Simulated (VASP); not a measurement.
# Atoms in Cr

Chromium (Cr) in the cubic space group Im3̄m, with a = 2.846 Å. This is the relaxed structure, by PBE in VASP.

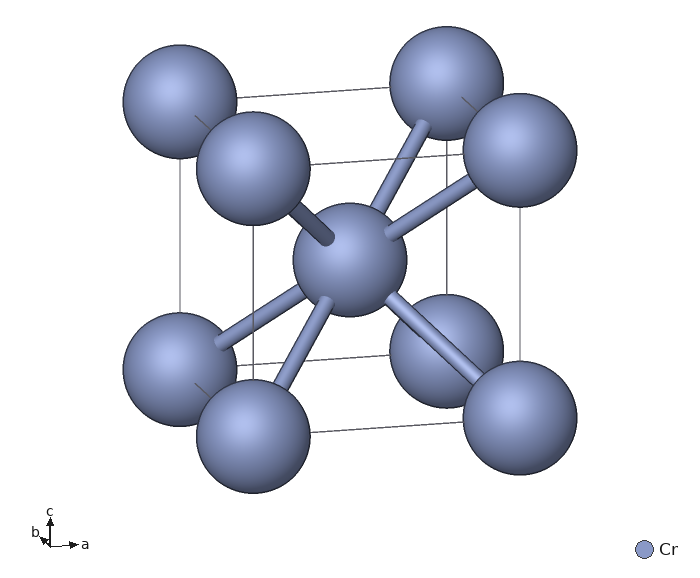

Thin lines mark the conventional cell.

Around each Cr lie eight Cr, at the corners of a regular cube, 2.46 Å away. Six more follow at 2.85 Å.

The conventional cell holds 2 formula units in 23.1 Å³, which makes a density of 7.49 g/cm³. The relaxed cell's volume is 3.9 % smaller than the measured one.

The run (VASP, cell relaxation, PBE, spin-polarised, Cr, 2 atoms, k-mesh 11×11×11, cutoff 520 eV) took 29 s on 4 MPI ranks of Intel Xeon 6975P-C (Granite Rapids), shared host.
